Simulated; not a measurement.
# Neighbours in Cd, shell by shell

Cd (space group Fm3̄m, No. 225), with a = 4.382 Å. This is the relaxed structure, by PBEsol.

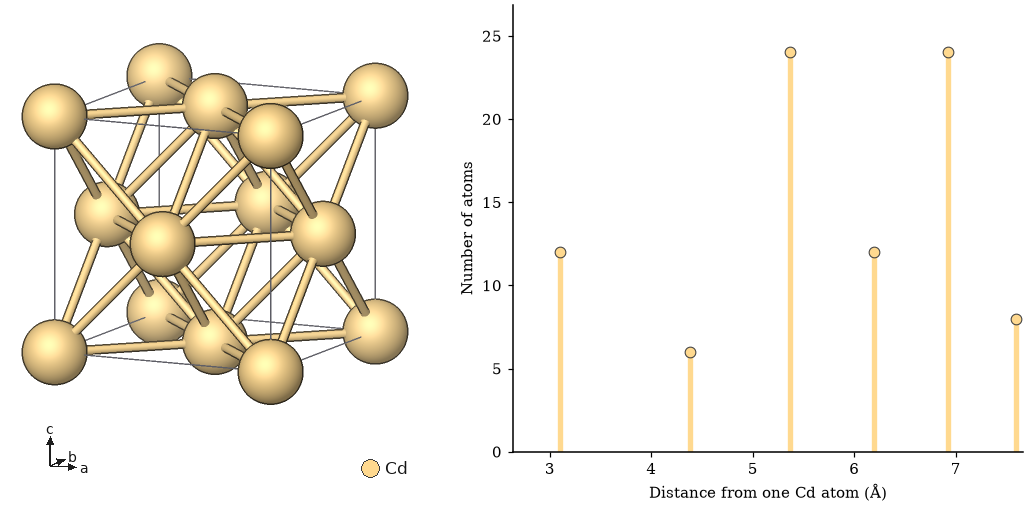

Counting outward from one Cd, the atoms come in shells: 12 Cd at 3.10 Å, 6 Cd at 4.38 Å, 24 Cd at 5.37 Å and 12 Cd at 6.20 Å. Twelve nearest neighbours, six at √2 and 24 at √3 times their distance mark a face-centred cubic lattice. A pair distribution function has its peaks at these distances, each broadened by the atoms' motion.

```
distance (Å)  element  atoms
       3.098       Cd     12
       4.382       Cd      6
       5.366       Cd     24
       6.197       Cd     12
       6.928       Cd     24
       7.589       Cd      8
```

Cd normally takes another structure (P6₃/mmc).

The underlying crystal structure is not the ambient form of Cd, or its cell was measured under non-ambient conditions.

Run time: 11 s on 4 threads of Arm Neoverse V2, shared host (cell relaxation, PBEsol, Cd, 1 atom, k-mesh 14×14×14, cutoff 1387.8 eV).
